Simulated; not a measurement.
## Band gap of FeAs2 (Lollingite) from density functionals to GW

Aim: the gap of FeAs2 (Lollingite) at several levels of theory on one structure, with the time that each takes.

Main program and level: unnamed code; density functionals, hybrids and G0W0, plane waves, PAW.

**The experiments to reproduce.**

- Gap 0.2 eV: transport gap from activated resistivity above 200 K, current along a; electrical resistivity, Arrhenius fit; bulk crystal (single crystal grown by chemical vapor transport) (“Huge Thermoelectric Power Factor: FeSb2 versus FeAs2 and RuSb2”, 2009, arxiv:0910.0784).

In doubt: one-shot GW on d or f shells is unsure (step 6), so the values of those runs are not to be relied on.

## Step 1: Starting point

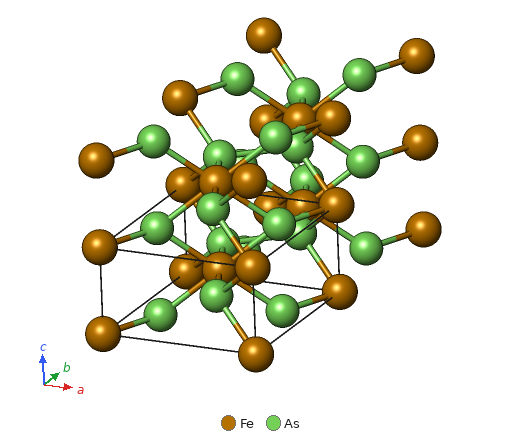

The starting structure, seen from a free direction (iron orange, arsenic green). 1×2×2 cells are drawn. Some periodic images of atoms are drawn too.

The cell and positions come from the Crystallography Open Database and are kept as given unless a step says otherwise.

## Step 2: r2SCAN on the 4×4×8 mesh

Levels along a band path, at the cheap level, show where the edges lie and whether the meshes to come will hold them.

This step: DFT, r2SCAN, plane waves, PAW; PAW set soft_1.

The input, input.yaml:

```yaml
crystal:
  lattice:
    - [5.3012, 0.0, 0.0]
    - [0.0, 5.9858, 0.0]
    - [0.0, 0.0, 2.8822]
  atoms:
    - { symbol: Fe, position: [0.0, 0.0, 0.0] }
    - { symbol: Fe, position: [0.5, 0.5, 0.5] }
    - { symbol: As, position: [0.1763, 0.3624, 0.0] }
    - { symbol: As, position: [0.8237, 0.6376, 0.0] }
    - { symbol: As, position: [0.6763, 0.1376, 0.5] }
    - { symbol: As, position: [0.3237, 0.8624, 0.5] }
kpoints:
  mp_grid: { grid: [4, 4, 8] }
  band_path:
    path:
      - [[0.0, 0.0, 0.0], [0.5, 0.0, 0.0], [0.5, 0.5, 0.0], [0.0, 0.5, 0.0], [0.0, 0.0, 0.0], [0.0, 0.0, 0.5], [0.5, 0.0, 0.5], [0.5, 0.5, 0.5], [0.0, 0.5, 0.5], [0.0, 0.0, 0.5]]
      - [[0.5, 0.0, 0.0], [0.5, 0.0, 0.5]]
      - [[0.0, 0.5, 0.0], [0.0, 0.5, 0.5]]
      - [[0.5, 0.5, 0.0], [0.5, 0.5, 0.5]]
    npoints: 10
hamiltonian:
  xc: r2scan
  pseudopotentials: { kind: paw, paw: { folder: soft_1 } }
scf:
  occupations: { method: fermi_dirac, width: 0.02 }
  n_extra_bands: 6
output:
  eigenvalues: true
  write_density: true
  write_potential: true
  elf: true
  volumetric_format: npy
```

Started as:

```bash
dft run input.yaml --threads 4 --pin off --max-ram 138240MiB --backend cuda --events-out ev --progress --plain --runs-dir out --devices 1 --max-vram 26GiB
```

Numbers of over 12 decimals in the logs are rounded to 6 here.

Log:

```text
scf.n_extra_bands = 6 over 46 filled bands (N_el = 92.0): the run solves 52 bands
GPUs: using 1 of 1 available (devices: 1).
Engine: dft, x86_64-unknown-linux-gnu
Pseudopotentials: kind: paw
Pseudopotential: Fe, paw, valence charge 16, recommended cutoff 500 eV (meta_gga), soft_1/Fe.paw
Pseudopotential: As, paw, valence charge 15, recommended cutoff 500 eV (meta_gga), soft_1/As.paw
Functional definition: r2SCAN
  parameter k0 = 0.174
  parameter k1 = 0.065
  parameter a1 = 4.9479
  exchange = r2scan_x(k0 = k0, k1 = k1, a1 = a1)
  correlation = r2scan_c
device memory: the entry about to start is reckoned to put 4.7 GiB on a device that reports 59.8 GiB free (of which the cap on the GPU budget leaves the run 26.0 GiB)
GPU FFT provider: cuFFT
GPU libraries: cuBLAS 13.8.2, cuFFT 12.4.0, cuSOLVER 12.3.4
Crystal: 6 atoms, lattice volume = 91.458 Å³
Basis set: ecut = 500 eV, 2321 PW (Γ), exchange–correlation on 160×180×96 points (64 copies of the dense FFT grid, shifted against one another)
Bands: 52, of which v1, the nominal top of the filled ones, is band 46 counted from 1 (45 counted from 0)
Symmetry: 8 space group operations
Space group: Pnnm (ITA 58), of the structure as read, at distance tolerance 4.5e-5 Å
k-points: 45 of 128
Non-local potential: Fe, projectors of the file, l = 0: 3, l = 1: 2, l = 2: 3, l = 3: 1
Non-local potential: As, projectors of the file, l = 0: 2, l = 1: 2, l = 2: 3, l = 3: 1
PAW form: soft (Blöchl's): semilocal exchange-correlation on the pseudo side does not see the compensation charge
PAW frozen core: Fe, regenerated for the run's functional (the file was generated under x = pbe(κ = 0.804, μ = 0.219515), c = pbe(β = 0.066725))
PAW frozen core: As, regenerated for the run's functional (the file was generated under x = pbe(κ = 0.804, μ = 0.219515), c = pbe(β = 0.066725))
PAW one-centre angular grid: Fe, 590 points (default); XC on 160 Gauss nodes
PAW one-centre angular grid: As, 590 points (default); XC on 160 Gauss nodes
Initial density: superposition of atomic densities (chi_scale 0.1, normalization cell, long waves kept (reshape's long-wave potential 0.00 eV rms))
Initial wavefunctions: pseudopotential atomic-orbital guess
GPU buffer pool allocated for 43200 grid points (all kernels)
GPU transforms: local potential and band sums: pruned to the plane-wave sphere, on 40×45×24
Functional: x = r2scan, c = r2scan; τ floored in thin density (d = 2e-4 eV/Å³)
SCF iter   1: F=—  HF=-28440.070942 eV  |F-HF|=—  |Δ(HF+E_count)|=         —  Δρ=2.87e-1  dr2=9.96e1  dr2_τ=1.14e0  ethr=3.10e-3  ⟨swp⟩=5.8  Hψ=7612  notcnv=0
preconditioner: auto → Kerker (q_TF=auto, 2.731 Å⁻¹)  [metal: Δε(μ)=0.046 eV  Ē_g=22.479 eV  σ=0.020 eV  W_gap=0.47  n_scr=38 (ndim 8)  ℏωp=33.8 eV  f_vac=0.000  D(μ)=3.25/eV (n_scr^D=26)]
SCF iter   2: F=—  HF=-28445.599281 eV  |F-HF|=—  |Δ(HF+E_count)|=    5.53e0  Δρ=3.97e-1  dr2=1.21e2  dr2_τ=2.63e0  ethr=3.10e-3  ⟨swp⟩=4.7  Hψ=6099  notcnv=0
SCF iter   3: F=—  HF=-28432.877851 eV  |F-HF|=—  |Δ(HF+E_count)|=    1.27e1  Δρ=1.56e-1  dr2=1.39e1  dr2_τ=9.99e-1  ethr=3.10e-3  ⟨swp⟩=3.8  Hψ=5575  notcnv=0
SCF iter   4: F=—  HF=-28431.193596 eV  |F-HF|=—  |Δ(HF+E_count)|=    1.68e0  Δρ=5.60e-2  dr2=4.38e0  dr2_τ=9.88e-2  ethr=3.10e-3  ⟨swp⟩=3.0  Hψ=5352  notcnv=0  defer=23
SCF iter   5: F=—  HF=-28431.008592 eV  |F-HF|=—  |Δ(HF+E_count)|=   1.85e-1  Δρ=4.40e-2  dr2=9.91e-1  dr2_τ=1.98e-2  ethr=3.10e-3  ⟨swp⟩=2.7  Hψ=3217  notcnv=0
SCF iter   6: F=—  HF=-28430.958376 eV  |F-HF|=—  |Δ(HF+E_count)|=   5.02e-2  Δρ=9.69e-3  dr2=4.96e-2  dr2_τ=2.68e-3  ethr=1.08e-3  ⟨swp⟩=2.8  Hψ=3130  notcnv=0
SCF iter   7: F=—  HF=-28430.946019 eV  |F-HF|=—  |Δ(HF+E_count)|=   1.24e-2  Δρ=6.25e-3  dr2=1.93e-2  dr2_τ=7.12e-4  ethr=5.39e-5  ⟨swp⟩=2.9  Hψ=5165  notcnv=0  defer=45
SCF iter   8: F=—  HF=-28430.946315 eV  |F-HF|=—  |Δ(HF+E_count)|=   2.95e-4  Δρ=2.36e-3  dr2=3.21e-3  dr2_τ=6.67e-5  ethr=2.10e-5  ⟨swp⟩=2.3  Hψ=2952  notcnv=0  defer=45
SCF iter   9: F=—  HF=-28430.946435 eV  |F-HF|=—  |Δ(HF+E_count)|=   1.20e-4  Δρ=1.87e-3  dr2=3.00e-3  dr2_τ=3.74e-5  ethr=3.49e-6  ⟨swp⟩=2.2  Hψ=4598  notcnv=0  defer=45
SCF iter  10: F=—  HF=-28430.946543 eV  |F-HF|=—  |Δ(HF+E_count)|=   1.09e-4  Δρ=3.67e-4  dr2=1.07e-4  dr2_τ=9.21e-7  ethr=3.26e-6  ⟨swp⟩=2.0  Hψ=2857  notcnv=0  defer=45
SCF iter  11: F=—  HF=-28430.945675 eV  |F-HF|=—  |Δ(HF+E_count)|=   8.68e-4  Δρ=1.63e-4  dr2=2.41e-5  dr2_τ=3.39e-7  ethr=1.17e-7  ⟨swp⟩=2.1  Hψ=3089  notcnv=0  defer=45
SCF iter  12: F=—  HF=-28430.946124 eV  |F-HF|=—  |Δ(HF+E_count)|=   4.50e-4  Δρ=2.38e-5  dr2=4.85e-7  dr2_τ=1.40e-8  ethr=2.62e-8  ⟨swp⟩=2.0  Hψ=2683  notcnv=0  defer=45
SCF iter  13: F=-28430.946125 eV  HF=-28430.946125 eV  |F-HF|=1.31e-8  |Δ(HF+E_count)|=   2.47e-8  Δρ=7.82e-6  dr2=5.95e-8  dr2_τ=8.18e-10  ethr=1.09e-10  ⟨swp⟩=7.1  Hψ=8700  notcnv=0
SCF 1 converged in 13 iterations: F = -28430.946125 eV  dr2 = 5.95e-8
[...]
device memory: the entry about to start is reckoned to put 8.9 GiB on a device that reports 59.8 GiB free (of which the cap on the GPU budget leaves the run 26.0 GiB)
NSCF: frozen V_eff on 124 k-points, pencils in batches of 32, up to order 232
SCF converged after 13 iterations
Free energy (F): -28430.946125 eV
Harris-Foulkes:  -28430.946125 eV  (|F-HF|=1.31e-8)
Internal energy: -28430.946124 eV  (E = F + TS)
E sigma→0 (E₀):  -28430.946125 eV
Entropy (-TS):   -0.000000 eV (-0.000 meV/atom)
Fermi energy:    14.020853 eV
--- Per-component energies (eV) ---
  E_band       = -1338.882601
  E_kinetic    = 1062.596609
  E_local      = -11649.532784  (includes V_loc(G=0)·N_el)
  E_nonlocal   = -989.345809
  E_hartree    = 6011.489572
  E_xc         = -480.588859
  E_vxc        = -634.149945  (∫ρ·V_xc dr)
  E_paw        = -10887.277360  (= ΣΔE_a)
  E_vpaw       = -1190.670363  (= ΣTr[D̂ρ^β])
  E_aug_tail   = -0.002231  (compensation charges beyond the density's cutoff)
  E_vtau       = 39.240894  (kinetic-family band-sum trace: ∫τ·v_τ [+ j·A + Jᵃ·Aᵃ] dr)
  E_ewald      = -11491.876738
  E_core_change = -6.408525  (= ΣΔE_core)
  E_smearing   = -0.000000  (= −TS)
  E_closure    = 0.000000  (closes the sum)
  Σ components = -28430.946125   (vs F -28430.946125, Δ=0.00e0)
--- Band table (eV; the first three rows and the last of 45) ---
  k-point 0: bands = [... 42 lower, 13.2073, 13.4947, 13.5762, 13.6860, 15.7290, 16.4976, 18.3336, 18.8746, ... 2 higher]
  k-point 1: bands = [... 42 lower, 13.1876, 13.2957, 13.4487, 13.6332, 15.0020, 15.8053, 17.0586, 17.9854, ... 2 higher]
  k-point 2: bands = [... 42 lower, 13.0443, 13.0860, 13.1234, 13.5555, 14.2827, 15.0778, 15.7682, 16.3799, ... 2 higher]
  k-point 44: bands = [... 42 lower, 12.9567, 12.9567, 13.7156, 13.7156, 14.7170, 14.7170, 16.6150, 16.6150, ... 2 higher]
```

Wall time 26 s (1 × NVIDIA H100 80GB HBM3 (shared by 3 runs) with 4 threads of AMD EPYC 7R13 (Zen 3), shared host); peak memory 1.2 GiB.

This step gave:

```
filled bands         : 46
gap                  : 0.5328 eV
valence top at       : k = (0.000, 0.500, 0.200)
conduction bottom at : k = (0.000, 0.000, 0.250)
least direct gap     : 0.6931 eV
```

The gap is indirect, with the least direct gap 0.16 eV higher.

## Step 3: r2SCAN+SOC on the 4×4×8 mesh

The many-body steps leave out spin-orbit coupling, so its effect is taken from a two-component run, with twice the bands.

This step: DFT, r2SCAN with spin-orbit coupling, plane waves, PAW; PAW set soft_1.

The input, input.yaml:

```yaml
crystal:
  lattice:
    - [5.3012, 0.0, 0.0]
    - [0.0, 5.9858, 0.0]
    - [0.0, 0.0, 2.8822]
  atoms:
    - { symbol: Fe, position: [0.0, 0.0, 0.0] }
    - { symbol: Fe, position: [0.5, 0.5, 0.5] }
    - { symbol: As, position: [0.1763, 0.3624, 0.0] }
    - { symbol: As, position: [0.8237, 0.6376, 0.0] }
    - { symbol: As, position: [0.6763, 0.1376, 0.5] }
    - { symbol: As, position: [0.3237, 0.8624, 0.5] }
kpoints:
  mp_grid: { grid: [4, 4, 8] }
  band_path:
    path:
      - [0.0, 0.0, 0.0]
      - [0.5, 0.0, 0.0]
      - [0.5, 0.5, 0.0]
      - [0.0, 0.5, 0.0]
      - [0.0, 0.0, 0.5]
      - [0.5, 0.0, 0.5]
      - [0.5, 0.5, 0.5]
      - [0.0, 0.5, 0.5]
      - [0.0, 0.5, 0.2]
      - [0.0, 0.0, 0.25]
      - [0.0, 0.25, 0.25]
    npoints: 1
hamiltonian:
  xc: r2scan
  pseudopotentials: { kind: paw_fr, paw: { folder: soft_1 } }
scf:
  occupations: { method: fermi_dirac, width: 0.02 }
  n_extra_bands: 12
magnetization:
  noncollinear: true
  spin_orbit: true
output:
  eigenvalues: true
```

Log:

```text
[...]
GPUs: using 1 of 1 available (devices: 1).
[...]
non-collinear run that drives no moment, with spin-orbit: no starting moment large enough to seed its density (crystal.atoms[].spin), no starting occupations that ask for one, no magnetisation constraint and no magnetic field, so the semilocal B_xc is pinned to zero
[...]
GPU FFT provider: cuFFT
GPU libraries: cuBLAS 13.8.2, cuFFT 12.4.0, cuSOLVER 12.3.4
Crystal: 6 atoms, lattice volume = 91.458 Å³
Basis set: ecut = 500 eV, 2321 PW (Γ), exchange–correlation on 160×180×96 points (64 copies of the dense FFT grid, shifted against one another)
Bands: 104, of which v1, the nominal top of the filled ones, is band 92 counted from 1 (91 counted from 0)
Symmetry: 8 space group operations + 8 with time reversal
[...]
k-points: 45 of 128
Projection manifold: j_resolved (fully-relativistic pseudo-atomic orbitals)
[...]
site 2: m = (+0.0000, +0.0000, +0.0000) μB, |m| = 0.0000 μB  (R = 0.97 Å)
  site 3: m = (+0.0000, +0.0000, +0.0000) μB, |m| = 0.0000 μB  (R = 0.97 Å)
  site 4: m = (+0.0000, +0.0000, +0.0000) μB, |m| = 0.0000 μB  (R = 0.97 Å)
  site 5: m = (+0.0000, +0.0000, +0.0000) μB, |m| = 0.0000 μB  (R = 0.97 Å)
Free energy (F): -28416.441734 eV
[...]
Internal energy: -28416.441734 eV  (E = F + TS)
E sigma→0 (E₀):  -28416.441734 eV
Entropy (-TS):   -0.000000 eV (-0.000 meV/atom)
Fermi energy:    14.023709 eV
[...]
--- Band table (eV; the first three rows and the last of 45) ---
  k-point 0: bands = [... 88 lower, 13.5761, 13.5761, 13.6965, 13.6965, 15.7290, 15.7290, 16.4952, 16.4952, ... 8 higher]
  k-point 1: bands = [... 88 lower, 13.4484, 13.4484, 13.6419, 13.6419, 15.0023, 15.0023, 15.8047, 15.8047, ... 8 higher]
  k-point 2: bands = [... 88 lower, 13.1382, 13.1382, 13.5600, 13.5600, 14.2844, 14.2844, 15.0742, 15.0742, ... 8 higher]
  k-point 44: bands = [... 88 lower, 13.7137, 13.7137, 13.7137, 13.7137, 14.7186, 14.7186, 14.7186, 14.7186, ... 8 higher]
[key lines of the parts left out:]
SCF converged after 12 iterations
Magnetization: |M| = 0.0000 μB,  M = (+0.0000, +0.0000, +0.0000) μB
```

It took 11 s on 1 × NVIDIA H100 80GB HBM3 (shared by 3 runs) with 4 threads; peak memory 1.2 GiB.

Numbers from this step:

```
gap                  : 0.5209 eV
valence top at       : k = (0.000, 0.500, 0.200)
conduction bottom at : k = (0.000, 0.000, 0.250)
least direct gap     : 0.6917 eV
```

The gap stands −0.01 eV against r2SCAN.

## Step 4: HSE06 on the 4×4×6 mesh

The screened hybrid is the usual rung above semilocal functionals: a quarter of exact exchange, cut off beyond a few ångström.

This step: DFT, HSE06, plane waves, PAW; PAW set soft_1.

input.yaml, the sections that differ from step 3:

```yaml
kpoints:
  mp_grid: { grid: [4, 4, 6] }
  band_path:
    path:
      - [0.0, 0.0, 0.0]
      - [0.5, 0.0, 0.0]
      - [0.5, 0.5, 0.0]
      - [0.0, 0.5, 0.0]
      - [0.0, 0.0, 0.5]
      - [0.5, 0.0, 0.5]
      - [0.5, 0.5, 0.5]
      - [0.0, 0.5, 0.5]
      - [0.0, 0.5, 0.2]
      - [0.0, 0.0, 0.25]
      - [0.0, 0.25, 0.25]
    npoints: 1
hamiltonian:
  xc: hse06
  pseudopotentials: { kind: paw, paw: { folder: soft_1 } }
scf:
  occupations: { method: fixed }
  n_extra_bands: 6
# crystal, output: as in step 3
# magnetization: removed
```

Log:

```text
[...]
GPUs: using 1 of 1 available (devices: 1).
[...]
davidson cushion auto → on  (no smearing: the cushion is to keep the highest requested band from converging to the state above it; pin scf.eigensolver.cushion to override)
[...]
GPU FFT provider: cuFFT
GPU libraries: cuBLAS 13.8.2, cuFFT 12.4.0, cuSOLVER 12.3.4
Crystal: 6 atoms, lattice volume = 91.458 Å³
Basis set: ecut = 420 eV, 1781 PW (Γ)
[...]
Fermi energy:    13.347087 eV
[...]
--- Band table (eV; the first three rows and the last of 36) ---
  k-point 0: bands = [... 42 lower, 12.4297, 12.4434, 12.5781, 12.9159, 16.1552, 16.8394, 18.6810, 19.3246, ... 2 higher]
  k-point 1: bands = [... 42 lower, 12.2840, 12.4087, 12.4126, 12.8409, 14.9246, 16.2137, 16.6006, 17.7178, ... 2 higher]
  k-point 2: bands = [... 42 lower, 12.0120, 12.2033, 12.2265, 12.7852, 14.8608, 15.1000, 15.9024, 16.1476, ... 2 higher]
  k-point 35: bands = [... 42 lower, 11.8886, 11.8886, 13.3471, 13.3471, 15.4093, 15.4093, 17.1810, 17.1810, ... 2 higher]
[key lines of the parts left out:]
Free energy (F): -28387.043361 eV
```

The job ended after 39 s (1 × NVIDIA H100 80GB HBM3 (shared by 3 runs) with 4 threads; peak memory 1.8 GiB; 94 s of CPU time).

This step gave:

```yaml
gap: 1.336 eV
valence_top_at: R
conduction_bottom_at: k = (0.000, 0.000, 0.250)
least_direct_gap: 1.707 eV
```

The gap stands +0.80 eV against r2SCAN, and the valence top moves to (0.500, 0.500, 0.500).

## Step 5: HSE06+SOC on the 4×4×6 mesh

This step: DFT, HSE06 with spin-orbit coupling, plane waves, PAW; PAW set soft_1.

Changes to input.yaml since step 4:

```diff
@@ -30,6 +30,9 @@
   xc: hse06
-  pseudopotentials: { kind: paw, paw: { folder: soft_1 } }
+  pseudopotentials: { kind: paw_fr, paw: { folder: soft_1 } }
 scf:
-  occupations: { method: fixed }
-  n_extra_bands: 6
+  occupations: { method: fermi_dirac, width: 0.02 }
+  n_extra_bands: 12
+magnetization:
+  noncollinear: true
+  spin_orbit: true
 output:
```

Log:

```text
[...]
GPUs: using 1 of 1 available (devices: 1).
[...]
GPU FFT provider: cuFFT
GPU libraries: cuBLAS 13.8.2, cuFFT 12.4.0, cuSOLVER 12.3.4
Crystal: 6 atoms, lattice volume = 91.458 Å³
Basis set: ecut = 420 eV, 1781 PW (Γ)
Bands: 104, of which v1, the nominal top of the filled ones, is band 92 counted from 1 (91 counted from 0)
Symmetry: 8 space group operations + 8 with time reversal
[...]
--- Band table (eV; the first three rows and the last of 36) ---
  k-point 0: bands = [... 88 lower, 12.6129, 12.6129, 12.9446, 12.9446, 16.1582, 16.1582, 16.8374, 16.8374, ... 8 higher]
  k-point 1: bands = [... 88 lower, 12.4638, 12.4638, 12.8677, 12.8677, 14.9297, 14.9297, 16.2144, 16.2144, ... 8 higher]
  k-point 2: bands = [... 88 lower, 12.2423, 12.2423, 12.8004, 12.8004, 14.8624, 14.8624, 15.0914, 15.0914, ... 8 higher]
  k-point 35: bands = [... 88 lower, 13.3454, 13.3454, 13.3454, 13.3454, 15.4125, 15.4125, 15.4125, 15.4125, ... 8 higher]
[key lines of the parts left out:]
Magnetization: |M| = 0.0000 μB,  M = (+0.0000, +0.0000, +0.0000) μB
Free energy (F): -28383.778814 eV
Fermi energy:    14.099014 eV
```

Wall time 4.8 min (1 × NVIDIA H100 80GB HBM3 (shared by 3 runs) with 4 threads); peak memory 3.9 GiB.

This step gave:

```
gap                  : 1.344 eV
valence top at       : R
conduction bottom at : k = (0.000, 0.000, 0.250)
least direct gap     : 1.705 eV
```

The gap stands +0.01 eV against HSE06.

## Step 6: G0W0@r2SCAN, 4×4×6 mesh, 921 empty bands, screening to 270 eV, hard PAW files

G0W0 replaces the xc potential by the self-energy, built once from these orbitals. Only a window of levels is corrected, while the sums run over the empty bands that the input names. This step takes hard PAW files.

This step: G0W0 on r2SCAN, plane waves, PAW.

The input, input.yaml:

```yaml
crystal:
  lattice:
    - [5.3012, 0.0, 0.0]
    - [0.0, 5.9858, 0.0]
    - [0.0, 0.0, 2.8822]
  atoms:
    - { symbol: Fe, position: [0.0, 0.0, 0.0] }
    - { symbol: Fe, position: [0.5, 0.5, 0.5] }
    - { symbol: As, position: [0.1763, 0.3624, 0.0] }
    - { symbol: As, position: [0.8237, 0.6376, 0.0] }
    - { symbol: As, position: [0.6763, 0.1376, 0.5] }
    - { symbol: As, position: [0.3237, 0.8624, 0.5] }
kpoints:
  mp_grid: { grid: [4, 4, 6] }
hamiltonian:
  xc: r2scan
  pseudopotentials: { kind: paw, source: dft }
scf:
  occupations: { method: fixed }
gw:
  n_empty_bands: 921
  ecut_chi: 270.0
  qp_bands: [v2, c2]
  qp_kpoints: band_edges
  screening: { model: contour_deformation }
```

Log:

```text
GPUs: using 1 of 1 available (devices: 1).
[...]
GPU FFT provider: cuFFT
GPU libraries: cuBLAS 13.8.2, cuFFT 12.4.0, cuSOLVER 12.3.4
Crystal: 6 atoms, lattice volume = 91.458 Å³
Basis set: ecut = 1060 eV, 7157 PW (Γ), exchange–correlation on 240×256×128 points (64 copies of the dense FFT grid, shifted against one another)
Bands: 56, of which v1, the nominal top of the filled ones, is band 46 counted from 1 (45 counted from 0)
[...]
1    48     16.3250   -24.3250    -3.8571   -28.6051  0.6723    16.7511    16.7481  root
[...]
35    45     14.2609   -22.5895     2.2779   -20.3159  0.7273    14.2652    14.2652  root
    35    46     14.2609   -22.5895     2.2779   -20.3159  0.7273    14.2652    14.2652  root
    35    47     15.2602   -24.5935    -5.1517   -30.2134  0.6344    15.7372    15.7283  root
    35    48     15.2602   -24.5935    -5.1517   -30.2134  0.6344    15.7372    15.7283  root
[key lines of the parts left out:]
SCF converged after 12 iterations
Free energy (F): -28435.567972 eV
Fermi energy:    14.284195 eV
```

Wall time 7.3 min (1 × NVIDIA H100 80GB HBM3 (shared by 3 runs) with 4 threads); peak memory 11 GiB.

This step gave:

| Item | Value |
| --- | --- |
| bands summed | 967 |
| RPA ε∞ on this mesh (eigenvalues) | 20.26, 20.90, 24.04 |
| plane waves in the screening matrix | 905 |
| G0W0 gap on the mesh | 0.5661 eV |
| k of the valence top | 0, 0.25, 0.1667 |
| k of the conduction bottom | 0, 0, 0.1667 |
| starting gap on the mesh | 0.5980 eV |
| least direct G0W0 gap on the computed points | 0.7468 eV |

The gap on the mesh goes from 0.60 eV to 0.57 eV, a correction of −0.03 eV, though a band edge has moved to another state. The start differs from the 0.53 eV found before because this mesh misses an edge (the files differ too).

(Part 1 of 2 ends here.)

[Paths, hosts, dates, memory and timing lines, banners, echoed tables and standing remarks are left out of the program output.]

[Logs are printed without paths, hosts, clocks, repeated set-up lines and the standing remarks that a program may print on its own settings, such as how far it seeks lower states.]

[Runs of the session that timed out or met a known fault of the program may be left out.]

[Cells called generated may have been cut or substituted from an entry of the Crystallography Open Database or the Materials Project.]

[Hosts, paths, dates, database ids (printed as entryN), source tags and the programs' standing remarks are cut or masked in the printed files.]
